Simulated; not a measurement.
**LuAl2Ge2: single-point calculation**

LuAl2Ge2 (5 atoms in the cell), computed with DFT, PBE, plane waves, PAW, no spin polarisation.

The structure derives from an entry of the Crystallography Open Database. Figures and captions count atoms from 1; the log counts them from 0 in places.

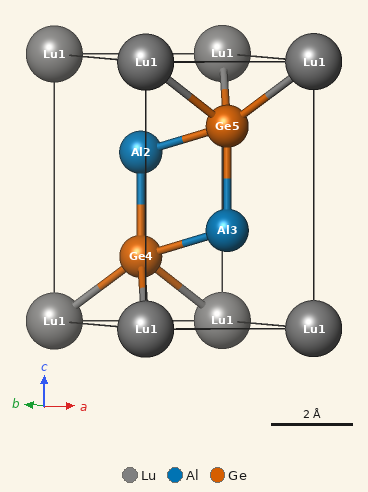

Figure 1. The structure as given in the input (ball-and-stick view of the cell of the calculation, seen at an oblique angle; atoms are numbered from 1 in the order of the input). An atom can appear more than once, as a periodic image.

### Input file
```yaml
crystal:
  lattice:
    - [4.160002088852, 2.88675999659e-11, 0.0]
    - [-2.080001044451, 3.602667488727, 0.0]
    - [0.0, 0.0, 6.6150003468]
  atoms:
    - { symbol: Lu, position: [0.0, 0.0, 0.0] }
    - { symbol: Al, position: [0.3333333333333, 0.6666666666667, 0.6415] }
    - { symbol: Al, position: [0.6666666666667, 0.3333333333333, 0.3585] }
    - { symbol: Ge, position: [0.3333333333333, 0.6666666666667, 0.25137] }
    - { symbol: Ge, position: [0.6666666666667, 0.3333333333333, 0.74863] }
basis:
  ecutwfc: 420
  ecutrho_ratio: 4
  xc_grid: 3
kpoints:
  mp_grid: { grid: [8, 8, 4] }
hamiltonian:
  xc: pbe
scf:
  occupations: { method: gaussian, width: 0.05 }
output:
  forces: true
  stress: true
```

Run on 8 threads of Arm Neoverse V2, 24 GiB of memory available, shared host.

Run as:
```bash
dft run input.yaml --threads 8 --pin off --max-ram 15360MiB --backend cpu --events-out ev --progress --plain --runs-dir out
```

### Log
```
Engine: dft, aarch64-unknown-linux-gnu
Pseudopotentials: kind: paw
Pseudopotential: Lu, paw, valence charge 25, recommended cutoff 420 eV (normal), Lu.paw
Pseudopotential: Al, paw, valence charge 3, recommended cutoff 420 eV (normal), Al.paw
Pseudopotential: Ge, paw, valence charge 14, recommended cutoff 420 eV (normal), Ge.paw
Functional definition: PBE
  parameter kappa = 0.804
  parameter beta = 0.06672455060314922
  exchange = pbe_x(kappa = kappa, mu = beta*pi^2/3)
  correlation = pbe_c(beta = beta)
Crystal: 5 atoms, lattice volume = 99.140 Å³
Basis set: ecut = 420 eV, 1913 PW (Γ), exchange–correlation on 90×90×135 points (27 copies of the dense FFT grid, shifted against one another)
Bands: 35, of which v1, the nominal top of the filled ones, is band 30 counted from 1 (29 counted from 0)
Symmetry: 12 space group operations
Space group: P-3m1 (ITA 164), of the structure as read, at distance tolerance 4.6e-5 Å
k-points: 35 of 256
Non-local potential: Lu, projectors of the file, l = 0: 3, l = 1: 2, l = 2: 2, l = 3: 3
Non-local potential: Al, projectors of the file, l = 0: 2, l = 1: 2, l = 2: 1
Non-local potential: Ge, projectors of the file, l = 0: 2, l = 1: 2, l = 2: 3, l = 3: 1
PAW form: soft (Blöchl's): semilocal exchange-correlation on the pseudo side does not see the compensation charge
PAW one-centre angular grid: Lu, 590 points (default); XC on 64 Gauss nodes
PAW one-centre angular grid: Al, 110 points (default); XC on 64 Gauss nodes
PAW one-centre angular grid: Ge, 590 points (default); XC on 64 Gauss nodes
Initial density: superposition of atomic densities (neutral atoms: chi_scale 0, normalization atom), corrected by the library's trained network
Initial wavefunctions: pseudopotential atomic-orbital guess
Functional: x = pbe(κ = 0.804, μ = 0.2195149727645171), c = pbe(β = 0.06672455060314922)
SCF iter   1: F=—  HF=-24399.045529 eV  |F-HF|=—  |Δ(HF+E_count)|=         —  Δρ=1.55e-3  dr2=7.91e-3  ethr=1.77e-3  ⟨swp⟩=8.0  Hψ=5791  notcnv=0
preconditioner: auto → Resta (q_TF=auto, 2.502 Å⁻¹)  ε∞=4.0  [insulator: Δε(μ)=0.080 eV  Ē_g=16.365 eV  σ=0.050 eV  W_gap=0.57  n_scr=22 (ndim 8)  ℏωp=28.2 eV  f_vac=0.005  D(μ)=1.63/eV (n_scr^D=2)  ε∞_Penn≈4.0]
SCF iter   2: F=—  HF=-24399.042150 eV  |F-HF|=—  |Δ(HF+E_count)|=   3.38e-3  Δρ=7.96e-4  dr2=6.11e-4  ethr=1.34e-5  ⟨swp⟩=3.0  Hψ=2815  notcnv=0  defer=26
SCF iter   3: F=—  HF=-24399.042095 eV  |F-HF|=—  |Δ(HF+E_count)|=   5.56e-5  Δρ=4.81e-4  dr2=2.20e-4  ethr=1.04e-6  ⟨swp⟩=3.0  Hψ=2527  notcnv=0  defer=26
SCF iter   4: F=—  HF=-24399.042010 eV  |F-HF|=—  |Δ(HF+E_count)|=   8.49e-5  Δρ=2.38e-4  dr2=5.73e-5  ethr=3.72e-7  ⟨swp⟩=3.0  Hψ=2672  notcnv=0  defer=26
SCF iter   5: F=—  HF=-24399.042009 eV  |F-HF|=—  |Δ(HF+E_count)|=   6.16e-7  Δρ=4.18e-5  dr2=1.68e-6  ethr=9.71e-8  ⟨swp⟩=2.0  Hψ=1931  notcnv=0  defer=26
SCF iter   6: F=—  HF=-24399.042009 eV  |F-HF|=—  |Δ(HF+E_count)|=   3.71e-8  Δρ=1.24e-5  dr2=1.56e-7  ethr=2.84e-9  ⟨swp⟩=2.1  Hψ=2224  notcnv=0  defer=26
SCF iter   7: F=-24399.042009 eV  HF=-24399.042009 eV  |F-HF|=8.91e-10  |Δ(HF+E_count)|=   2.99e-8  Δρ=2.34e-6  dr2=5.60e-9  ethr=1.69e-10  ⟨swp⟩=6.0  Hψ=6357  notcnv=0
SCF 1 converged in 7 iterations: F = -24399.042009 eV  dr2 = 5.60e-9
  greatest PAW one-centre occupation: 0.998 electrons in one spin orbital (limit 2), on the Ge atom at site 4 (counted from 0), in its partial waves of l = 2
```

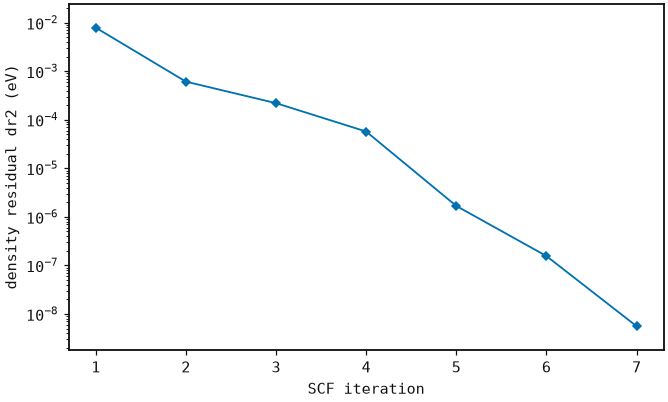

Figure 2. Convergence of the self-consistent field: density residual dr2 against the SCF iteration. The residual falls at every step.

```
SCF converged after 7 iterations
Free energy (F): -24399.042009 eV
Harris-Foulkes:  -24399.042009 eV  (|F-HF|=8.91e-10)
Internal energy: -24399.039869 eV  (E = F + TS)
E sigma→0 (E₀):  -24399.040939 eV
Entropy (-TS):   -0.002140 eV (-0.428 meV/atom)
Fermi energy:    11.237219 eV
--- Per-component energies (eV) ---
  E_band       = -274.333957
  E_kinetic    = 690.969122
  E_local      = -13158.378920  (includes V_loc(G=0)·N_el)
  E_nonlocal   = 1433.703540
  E_hartree    = 5744.416043
  E_xc         = -451.242259
  E_vxc        = -448.842088  (∫ρ·V_xc dr)
  E_paw        = -12348.487748  (= ΣΔE_a)
  E_vpaw       = -280.619390  (= ΣTr[D̂ρ^β])
  E_aug_tail   = 0.000684  (compensation charges beyond the density's cutoff)
  E_ewald      = -6310.020331
  E_smearing   = -0.002140  (= −TS)
  E_closure    = 0.000000  (closes the sum)
  Σ components = -24399.042009   (vs F -24399.042009, Δ=0.00e0)
--- Forces (eV/Å), atoms counted from 1 ---
  atom   1  Lu     0.00000000     0.00000000     0.00000000
  atom   2  Al    -0.00000000    -0.00000000     0.06314180
  atom   3  Al     0.00000000     0.00000000    -0.06314180
  atom   4  Ge     0.00000000    -0.00000000    -0.06240937
  atom   5  Ge     0.00000000     0.00000000     0.06240937
  max |Σ_I F_I| component: 9.25e-18 eV/Å
--- Stress (GPa, compression-positive) ---
        3.434335      -0.000000      -0.000000
       -0.000000       3.434335      -0.000000
       -0.000000      -0.000000       0.134134
  P = ⅓ Tr σ = 2.3343 GPa (23.343 kbar)
```

### Summary

| quantity | value |
| --- | --- |
| outcome | converged |
| space group (tolerance 0.01 Å) | P-3m1 (164) |
| electrons treated | 59 |
| free energy | −24399.0420 eV |
| Fermi energy | 11.237 eV |
| pressure | 2.33 GPa |
| largest force (length of the vector) | 0.063 eV/Å |
| wall time | 1.1 s (CPU time 7.2 s) |
| peak memory | 0.58 GiB |

### Notes

Settings chosen away from the usual ones: basis.xc_grid = 3.
